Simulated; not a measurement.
**SrLi2SnS4 (I-42m): G0W0 against the exchange fraction of its start**

Aim: G0W0 for SrLi2SnS4 (I-42m) as the exact-exchange fraction of the start is raised.

Method: G0W0 on a series of starts, plane waves, PAW.

## Step 1: Set-up

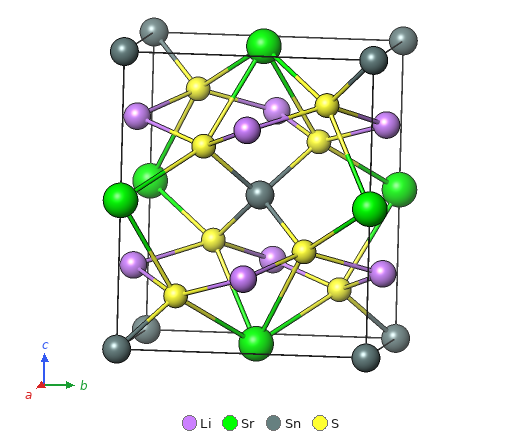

Start, viewed slightly off an axis; lithium purple, strontium green, tin teal, sulfur yellow. This picture shows the conventional cell, with its axes. Bonds to atoms that aren't drawn are left out. Some periodic images of atoms are drawn too.

The cell and positions come from the Crystallography Open Database and are kept as given unless a step says otherwise.

## Step 2: Start PBE

Now the one-shot GW correction: screening in the RPA, then the self-energy of the levels asked for. This step takes PAW set soft_1 files.

This step: G0W0 on PBE, plane waves, PAW; PAW set soft_1.

The input, input.yaml:

```yaml
crystal:
  lattice:
    - [-3.3295, 3.3295, 3.959]
    - [3.3295, -3.3295, 3.959]
    - [3.3295, 3.3295, -3.959]
  atoms:
    - { symbol: Li, position: [0.25, 0.75, 0.5] }
    - { symbol: Li, position: [0.75, 0.25, 0.5] }
    - { symbol: Sr, position: [0.5, 0.5, 0.0] }
    - { symbol: Sn, position: [0.0, 0.0, 0.0] }
    - { symbol: S, position: [0.03526, 0.03526, 0.4132] }
    - { symbol: S, position: [0.96474, 0.37794, 0.0] }
    - { symbol: S, position: [0.62206, 0.62206, 0.5868] }
    - { symbol: S, position: [0.37794, 0.96474, 0.0] }
kpoints:
  mp_grid: { grid: [4, 4, 4] }
hamiltonian:
  xc: pbe
  pseudopotentials: { kind: paw, paw: { folder: soft_1 } }
scf:
  occupations: { method: fixed }
gw:
  n_empty_bands: 732
  ecut_chi: 150.0
  qp_bands: [v2, c2]
  qp_kpoints: band_edges
  screening: { model: contour_deformation }
```

Command:

```console
$ dft run input.yaml --threads 3 --pin off --max-ram 92160MiB --backend cuda --events-out ev --progress --plain --runs-dir out --devices 1 --max-vram 13GiB
```

Numbers of over 12 decimals in the logs are rounded to 6 here.

Output:

```text
GPUs: using 1 of 1 available (devices: 1).
Engine: dft, x86_64-unknown-linux-gnu
Pseudopotentials: kind: paw
Pseudopotential: Li, paw, valence charge 3, recommended cutoff 420 eV (normal), soft_1/Li.paw
Pseudopotential: Sr, paw, valence charge 10, recommended cutoff 420 eV (normal), soft_1/Sr.paw
Pseudopotential: Sn, paw, valence charge 14, recommended cutoff 420 eV (normal), soft_1/Sn.paw
Pseudopotential: S, paw, valence charge 6, recommended cutoff 420 eV (normal), soft_1/S.paw
Functional definition: PBE
  parameter kappa = 0.804
  parameter beta = 0.066725
  exchange = pbe_x(kappa = kappa, mu = beta*pi^2/3)
  correlation = pbe_c(beta = beta)
device memory: the entry about to start is reckoned to put 2.7 GiB on a device that reports 39.4 GiB free (of which the cap on the GPU budget leaves the run 13.0 GiB)
GPU FFT provider: cuFFT
GPU libraries: cuBLAS 13.8.2, cuFFT 12.4.0, cuSOLVER 12.3.4
Crystal: 8 atoms, lattice volume = 175.551 Å³
Basis set: ecut = 420 eV, 3445 PW (Γ)
Bands: 35, of which v1, the nominal top of the filled ones, is band 27 counted from 1 (26 counted from 0)
Symmetry: 8 space group operations
Space group: I-42m (ITA 121), of the structure as read, at distance tolerance 5.6e-5 Å
k-points: 13 of 64 (time reversal used)
Non-local potential: Li, projectors of the file, l = 0: 3, l = 1: 2, l = 2: 1
Non-local potential: Sr, projectors of the file, l = 0: 3, l = 1: 2, l = 2: 2
Non-local potential: Sn, projectors of the file, l = 0: 2, l = 1: 2, l = 2: 2, l = 3: 1
Non-local potential: S, projectors of the file, l = 0: 2, l = 1: 2, l = 2: 1
PAW form: soft (Blöchl's): semilocal exchange-correlation on the pseudo side does not see the compensation charge
PAW one-centre angular grid: Li, 110 points (default); XC on 96 Gauss nodes
PAW one-centre angular grid: Sr, 110 points (default); XC on 64 Gauss nodes
PAW one-centre angular grid: Sn, 590 points (default); XC on 64 Gauss nodes
PAW one-centre angular grid: S, 110 points (default); XC on 64 Gauss nodes
Initial density: superposition of atomic densities (chi_scale 0.1, normalization cell, long waves kept (reshape's long-wave potential 0.00 eV rms))
Initial wavefunctions: pseudopotential atomic-orbital guess
GPU buffer pool allocated for 91125 grid points (all kernels)
GPU transforms: local potential and band sums: pruned to the plane-wave sphere, on 45×45×45
Functional: x = pbe(κ = 0.804, μ = 0.219515), c = pbe(β = 0.066725)
SCF iter   1: F=—  HF=-13597.419357 eV  |F-HF|=—  |Δ(HF+E_count)|=         —  Δρ=3.43e-2  dr2=4.12e0  ethr=3.10e-3  ⟨swp⟩=6.9  Hψ=2070  notcnv=0  defer=70
preconditioner: auto → Resta (q_TF=auto, 2.242 Å⁻¹)  ε∞=3.0  [insulator: Δε(μ)=2.942 eV  Ē_g=13.901 eV  n_scr=26 (ndim 8)  ℏωp=19.4 eV  f_vac=0.000  ε∞_Penn≈3.0]
SCF iter   2: F=—  HF=-13596.247190 eV  |F-HF|=—  |Δ(HF+E_count)|=    1.17e0  Δρ=1.80e-2  dr2=8.97e-1  ethr=3.10e-3  ⟨swp⟩=3.8  Hψ=967  notcnv=0  defer=70
SCF iter   3: F=—  HF=-13596.015200 eV  |F-HF|=—  |Δ(HF+E_count)|=   2.32e-1  Δρ=4.08e-3  dr2=3.77e-2  ethr=1.66e-3  ⟨swp⟩=4.0  Hψ=780  notcnv=0  defer=73
SCF iter   4: F=—  HF=-13596.026157 eV  |F-HF|=—  |Δ(HF+E_count)|=   1.10e-2  Δρ=1.18e-3  dr2=3.81e-3  ethr=6.98e-5  ⟨swp⟩=3.3  Hψ=956  notcnv=0  defer=77
SCF iter   5: F=—  HF=-13596.028094 eV  |F-HF|=—  |Δ(HF+E_count)|=   1.94e-3  Δρ=3.29e-4  dr2=2.76e-4  ethr=7.06e-6  ⟨swp⟩=3.1  Hψ=783  notcnv=0  defer=77
SCF iter   6: F=—  HF=-13596.028435 eV  |F-HF|=—  |Δ(HF+E_count)|=   3.41e-4  Δρ=8.28e-5  dr2=1.89e-5  ethr=5.10e-7  ⟨swp⟩=2.5  Hψ=767  notcnv=0  defer=77
SCF iter   7: F=—  HF=-13596.028462 eV  |F-HF|=—  |Δ(HF+E_count)|=   2.69e-5  Δρ=1.88e-5  dr2=1.15e-6  ethr=3.50e-8  ⟨swp⟩=2.2  Hψ=656  notcnv=0  defer=76
SCF iter   8: F=-13596.028464 eV  HF=-13596.028464 eV  |F-HF|=2.14e-8  |Δ(HF+E_count)|=   1.92e-6  Δρ=5.33e-6  dr2=7.11e-8  ethr=1.85e-10  ⟨swp⟩=16.3  Hψ=2834  notcnv=0
SCF 1 converged in 8 iterations: F = -13596.028464 eV  dr2 = 7.11e-8
[...]
device memory: the entry about to start is reckoned to put 3.7 GiB on a device that reports 41.1 GiB free (of which the cap on the GPU budget leaves the run 13.0 GiB)
NSCF: frozen V_eff on 13 k-points
[...]
device memory: the entry about to start is reckoned to put 10.4 GiB on a device that reports 41.0 GiB free (of which the cap on the GPU budget leaves the run 13.0 GiB)
NSCF: frozen V_eff on 13 k-points
G₀W₀ screening: q 1/13
[... further progress lines ...]
device memory: the entry about to start is reckoned to put 0.8 GiB on a device that reports 50.5 GiB free (of which the cap on the GPU budget leaves the run 13.0 GiB)
NSCF: frozen V_eff on 1 k-points
device memory: the entry about to start is reckoned to put 0.8 GiB on a device that reports 50.5 GiB free (of which the cap on the GPU budget leaves the run 13.0 GiB)
NSCF: frozen V_eff on 1 k-points
SCF converged after 8 iterations
Free energy (F): -13596.028464 eV
Harris-Foulkes:  -13596.028464 eV  (|F-HF|=2.14e-8)
Internal energy: -13596.028464 eV  (E = F + TS)
E sigma→0 (E₀):  -13596.028464 eV
Fermi energy:    5.065835 eV
--- Per-component energies (eV) ---
  E_band       = -420.950163
  E_kinetic    = 860.273705
  E_local      = -2962.087985  (includes V_loc(G=0)·N_el)
  E_nonlocal   = 476.801347
  E_hartree    = 1119.975111
  E_xc         = -677.273699
  E_vxc        = -593.159643  (∫ρ·V_xc dr)
  E_paw        = -9544.302799  (= ΣΔE_a)
  E_vpaw       = -442.732881  (= ΣTr[D̂ρ^β])
  E_aug_tail   = 0.000802  (compensation charges beyond the density's cutoff)
  E_ewald      = -2869.414945
  E_smearing   = -0.000000  (= −TS)
  E_closure    = 0.000000  (closes the sum)
  Σ components = -13596.028464   (vs F -13596.028464, Δ=0.00e0)
--- Band table (eV; the first three rows and the last of 13) ---
  k-point 0: bands = [... 23 lower, 4.0920, 4.6071, 4.6896, 4.6896, 7.7624, 9.0002, 9.7443, 10.1361, ... 4 higher]
  k-point 1: bands = [... 23 lower, 4.2459, 4.2568, 4.4749, 4.5085, 8.0838, 8.9781, 9.3053, 9.9465, ... 4 higher]
  k-point 2: bands = [... 23 lower, 3.7782, 3.9875, 4.0250, 4.5548, 8.2302, 9.4029, 9.7175, 9.8643, ... 4 higher]
  k-point 12: bands = [... 23 lower, 3.3229, 4.5879, 4.5879, 5.0658, 7.7389, 9.2319, 9.2319, 9.5699, ... 4 higher]
--- G₀W₀: contour deformation, 6 samples at zero and on the imaginary axis and 2 off it, 64 q-points, 732 empty bands' worth ---
  eigenvalues of the whole cell's RPA ε∞ on this k-mesh (on a slab, of 1 + 4πα/V) = 4.5802, 4.7195, 4.7195; static W/v taken at q = 0 is 0.214014
  bands read: the sum over 759 bands ends inside a degenerate multiplet in 2 slots, whose members it reads at an even weight; the widest, k=7: bands 759 to 760 (counted from 1) at 1/2 each
  gw.qp_kpoints: band_edges: 13 of 13 stored k-points solved, in 1 pass; an edge of the gap read off the rows below is read off those points alone
    ik  band        ε_KS         Σx   Σc(E_QP)       V_xc       Z   E_QP_lin       E_QP  E_QP is
     0    26      4.6896   -18.1485     1.9310   -15.2508  0.7589     3.7085     3.7228  root
     0    27      4.6896   -18.1485     1.9310   -15.2508  0.7589     3.7085     3.7228  root
     0    28      7.7624    -9.5751    -3.8128   -13.8019  0.7906     8.1781     8.1764  root
     0    29      9.0002    -5.6851    -3.8261    -9.8611  0.8012     9.3516     9.3500  root
     1    26      4.4749   -17.9353     2.0210   -14.9308  0.7564     3.4758     3.4915  root
     1    27      4.5085   -17.3771     1.9964   -14.3761  0.7585     3.4874     3.5039  root
     1    28      8.0838   -10.4383    -3.8686   -14.8328  0.7816     8.6128     8.6098  root
     1    29      8.9781    -5.0817    -3.8021    -9.1998  0.8052     9.2954     9.2942  root
     2    26      4.0250   -17.3271     2.2722   -14.0256  0.7498     2.9755     2.9957  root
     2    27      4.5548   -17.9749     2.1091   -14.8480  0.7551     3.5197     3.5371  root
     2    28      8.2302   -10.5705    -3.8886   -14.9965  0.7809     8.7708     8.7675  root
     2    29      9.4029    -6.7378    -3.9125   -11.0126  0.7975     9.7669     9.7652  root
     3    26      4.5676   -17.9842     2.0116   -14.9836  0.7574     3.5627     3.5786  root
     3    27      4.6326   -17.8809     1.9456   -14.9624  0.7583     3.6450     3.6598  root
[...]
11    29      9.3976    -6.9680    -4.1452   -11.5944  0.7956     9.8820     9.8788  root
    12    26      4.5879   -17.7444     2.1359   -14.5967  0.7544     3.5588     3.5763  root
    12    27      5.0658   -18.0925     2.0435   -15.0394  0.7581     4.0404     4.0563  root
    12    28      7.7389    -8.5635    -3.8476   -12.9077  0.7984     8.2381     8.2356  root
    12    29      9.2319    -7.0705    -3.9066   -11.3313  0.7991     9.5877     9.5862  root
```

Wall time 83 s (1 × NVIDIA H100 80GB HBM3 (shared by 6 runs) with 3 threads of AMD EPYC 7R13 (Zen 3), shared host); peak memory 2.9 GiB.

Numbers from this step:

| Item | Value |
| --- | --- |
| bands summed | 759 |
| RPA ε∞ on this mesh (eigenvalues) | 4.580, 4.719, 4.719 |
| plane waves in the screening matrix | 739 |
| q-points in the mesh | 64 |
| G0W0 gap on the mesh | 4.120 eV |
| k of the valence top | -0.5, -0.5, -0.5 |
| k of the conduction bottom | 0, 0, 0 |
| starting gap on the mesh | 2.673 eV |
| Z at the valence top | 0.7581 |
| Z at the conduction bottom | 0.7906 |
| least direct G0W0 gap on the computed points | 4.179 eV |

The gap on the mesh goes from 2.67 eV to 4.12 eV, a correction of +1.45 eV, though a band edge has moved to another state.

## Step 3: Start PBE with 10 % exact exchange

The share of exact exchange in the start is moved, to follow start and result together. These starts are built on PBE, whatever the semilocal base run was.

This step: G0W0 on PBE with a share 0.1 of exact exchange, plane waves, PAW; PAW set soft_1.

input.yaml: that of step 2 with these lines changed.

```diff
@@ -17,3 +17,3 @@
 hamiltonian:
-  xc: pbe
+  xc: { exchange: pbe, correlation: pbe, exx: { coeff: 0.1 } }
   pseudopotentials: { kind: paw, paw: { folder: soft_1 } }
```

Output:

```text
GPUs: using 1 of 1 available (devices: 1).
[...]
davidson cushion auto → on  (no smearing: the cushion is to keep the highest requested band from converging to the state above it; pin scf.eigensolver.cushion to override)
[...]
GPU FFT provider: cuFFT
GPU libraries: cuBLAS 13.8.2, cuFFT 12.4.0, cuSOLVER 12.3.4
Crystal: 8 atoms, lattice volume = 175.551 Å³
Basis set: ecut = 420 eV, 3445 PW (Γ)
Bands: 35, of which v1, the nominal top of the filled ones, is band 27 counted from 1 (26 counted from 0)
Symmetry: 8 space group operations
[...]
k-points: 13 of 64 (time reversal used)
[...]
GPU buffer pool allocated for 91125 grid points (all kernels)
[...]
SCF iter   1: F=—  HF=-13597.256833 eV  |F-HF|=—  |Δ(HF+E_count)|=         —  Δρ=3.34e-2  dr2=4.01e0  ethr=1.00e-1  ⟨swp⟩=7.3  Hψ=1620  notcnv=0
[...]
0    26      4.2799   -18.1731     1.7828   -15.6617  0.7787     3.5451     3.5513  root
     0    27      4.2799   -18.1731     1.7828   -15.6617  0.7787     3.5451     3.5513  root
     0    28      8.0476    -9.3550    -3.7360   -13.3534  0.8081     8.3106     8.3100  root
     0    29      9.2757    -5.4925    -3.6923    -9.3838  0.8180     9.4751     9.4747  root
     1    26      4.0527   -17.9584     1.8624   -15.3555  0.7765     3.3055     3.3123  root
     1    27      4.0907   -17.4658     1.8373   -14.8695  0.7785     3.3246     3.3317  root
     1    28      8.3894   -10.2488    -3.7865   -14.4006  0.8000     8.7559     8.7547  root
     1    29      9.2487    -4.9172    -3.6690    -8.7565  0.8216     9.4193     9.4189  root
[...]
12    26      4.1545   -17.7716     1.9755   -15.0304  0.7744     3.3811     3.3887  root
    12    27      4.6484   -18.1099     1.8914   -15.4525  0.7775     3.8753     3.8824  root
    12    28      8.0294    -8.3677    -3.7489   -12.4526  0.8153     8.3663     8.3654  root
    12    29      9.5094    -6.9489    -3.7893   -10.9490  0.8155     9.7206     9.7201  root
[key lines of the parts left out:]
Free energy (F): -13599.797264 eV
Fermi energy:    4.648379 eV
```

Elapsed: 3.3 min, on 1 × NVIDIA H100 80GB HBM3 (shared by 6 runs) with 3 threads; peak memory 3.1 GiB; 4.7 min of CPU time.

This step gave:

| Property | Result |
| --- | --- |
| bands summed | 759 |
| RPA ε∞ on this mesh (eigenvalues) | 4.110, 4.215, 4.215 |
| plane waves in the screening matrix | 739 |
| q-points in the mesh | 64 |
| G0W0 gap on the mesh | 4.428 eV |
| k of the valence top | -0.5, -0.5, -0.5 |
| k of the conduction bottom | 0, 0, 0 |
| starting gap on the mesh | 3.381 eV |
| Z at the valence top | 0.7775 |
| Z at the conduction bottom | 0.8081 |
| least direct G0W0 gap on the computed points | 4.483 eV |

Against the run with 4×4×4 mesh, 732 empty bands, screening to 150 eV, PAW set soft_1 files on PBE, the gap moves by +0.31 eV, while the start moved by +0.71 eV.

## Step 4: Start PBE with 30 % exact exchange

This step: G0W0 on PBE with a share 0.3 of exact exchange, plane waves, PAW; PAW set soft_1.

input.yaml: that of step 3 with these lines changed.

```diff
@@ -17,3 +17,3 @@
 hamiltonian:
-  xc: { exchange: pbe, correlation: pbe, exx: { coeff: 0.1 } }
+  xc: { exchange: pbe, correlation: pbe, exx: { coeff: 0.3 } }
   pseudopotentials: { kind: paw, paw: { folder: soft_1 } }
```

Output:

```text
GPUs: using 1 of 1 available (devices: 1).
[...]
GPU FFT provider: cuFFT
GPU libraries: cuBLAS 13.8.2, cuFFT 12.4.0, cuSOLVER 12.3.4
Crystal: 8 atoms, lattice volume = 175.551 Å³
Basis set: ecut = 420 eV, 3445 PW (Γ)
Bands: 35, of which v1, the nominal top of the filled ones, is band 27 counted from 1 (26 counted from 0)
Symmetry: 8 space group operations
[...]
k-points: 13 of 64 (time reversal used)
[...]
1    28      9.0247    -9.8845    -3.6222   -13.5019  0.8294     9.0199     9.0199  root
     1    29      9.7887    -4.6319    -3.4282    -7.9227  0.8479     9.6514     9.6512  root
[...]
12    26      3.2656   -17.8152     1.7054   -15.9207  0.8071     3.0762     3.0766  root
    12    27      3.7889   -18.1374     1.6343   -16.3043  0.8095     3.5898     3.5902  root
    12    28      8.6302    -7.9832    -3.5589   -11.5202  0.8426     8.6083     8.6083  root
    12    29     10.0724    -6.7224    -3.5735   -10.1909  0.8419     9.9675     9.9674  root
[key lines of the parts left out:]
Free energy (F): -13607.475279 eV
Fermi energy:    3.788918 eV
```

Wall time 4 min (1 × NVIDIA H100 80GB HBM3 (shared by 6 runs) with 3 threads); peak memory 3.2 GiB.

Numbers from this step:

```
bands summed                                 : 759
RPA ε∞ on this mesh (eigenvalues)            : 3.456, 3.522, 3.522
plane waves in the screening matrix          : 739
G0W0 gap on the mesh                         : 4.973 eV
k of the valence top                         : -0.5, -0.5, -0.5
k of the conduction bottom                   : 0, 0, 0
starting gap on the mesh                     : 4.841 eV
least direct G0W0 gap on the computed points : 5.018 eV
```

Against the run with 4×4×4 mesh, 732 empty bands, screening to 150 eV, PAW set soft_1 files on PBE with 10 % exact exchange, the gap moves by +0.55 eV, while the start moved by +1.46 eV.

## Step 5: Start PBE with 40 % exact exchange

This step: G0W0 on PBE with a share 0.4 of exact exchange, plane waves, PAW; PAW set soft_1.

input.yaml: that of step 4 with these lines changed.

```diff
@@ -17,3 +17,3 @@
 hamiltonian:
-  xc: { exchange: pbe, correlation: pbe, exx: { coeff: 0.3 } }
+  xc: { exchange: pbe, correlation: pbe, exx: { coeff: 0.4 } }
   pseudopotentials: { kind: paw, paw: { folder: soft_1 } }
```

Output:

```text
GPUs: using 1 of 1 available (devices: 1).
[...]
GPU FFT provider: cuFFT
GPU libraries: cuBLAS 13.8.2, cuFFT 12.4.0, cuSOLVER 12.3.4
Crystal: 8 atoms, lattice volume = 175.551 Å³
Basis set: ecut = 420 eV, 3445 PW (Γ)
Bands: 35, of which v1, the nominal top of the filled ones, is band 27 counted from 1 (26 counted from 0)
Symmetry: 8 space group operations
[...]
k-points: 13 of 64 (time reversal used)
[...]
1    28      9.3520    -9.7073    -3.5410   -13.0390  0.8415     9.1430     9.1427  root
     1    29     10.0576    -4.5069    -3.3189    -7.5290  0.8587     9.7613     9.7607  root
[...]
12    26      2.8116   -17.8328     1.5899   -16.3758  0.8206     2.9443     2.9445  root
    12    27      3.3487   -18.1483     1.5241   -16.7411  0.8228     3.4654     3.4655  root
    12    28      8.9381    -7.7938    -3.4678   -11.0468  0.8538     8.7235     8.7232  root
    12    29     10.3571    -6.6162    -3.4738    -9.8155  0.8528    10.0831    10.0826  root
[key lines of the parts left out:]
Free energy (F): -13611.379238 eV
Fermi energy:    3.348690 eV
```

It took 4.1 min on 1 × NVIDIA H100 80GB HBM3 (shared by 6 runs) with 3 threads; peak memory 3.1 GiB; 5.9 min of CPU time.

Numbers from this step:

```
bands summed                                 : 759
RPA ε∞ on this mesh (eigenvalues)            : 3.219, 3.274, 3.274
plane waves in the screening matrix          : 739
G0W0 gap on the mesh                         : 5.218 eV
k of the valence top                         : -0.5, -0.5, -0.5
k of the conduction bottom                   : 0, 0, 0
starting gap on the mesh                     : 5.589 eV
least direct G0W0 gap on the computed points : 5.258 eV
```

Against the run with 4×4×4 mesh, 732 empty bands, screening to 150 eV, PAW set soft_1 files on PBE with 30 % exact exchange, the gap moves by +0.25 eV, while the start moved by +0.75 eV.

[end of part 1 of 2]

[Paths, hosts, dates, memory and timing lines, banners, echoed tables and standing remarks are left out of the program output.]

[Logs are printed without paths, hosts, clocks, repeated set-up lines and the standing remarks that a program may print on its own settings, such as how far it seeks lower states.]

[Runs of the session that timed out or met a known fault of the program may be left out.]

[Cells called generated may have been cut or substituted from an entry of the Crystallography Open Database or the Materials Project.]

[Hosts, paths, dates, database ids (printed as entryN), source tags and the programs' standing remarks are cut or masked in the printed files.]
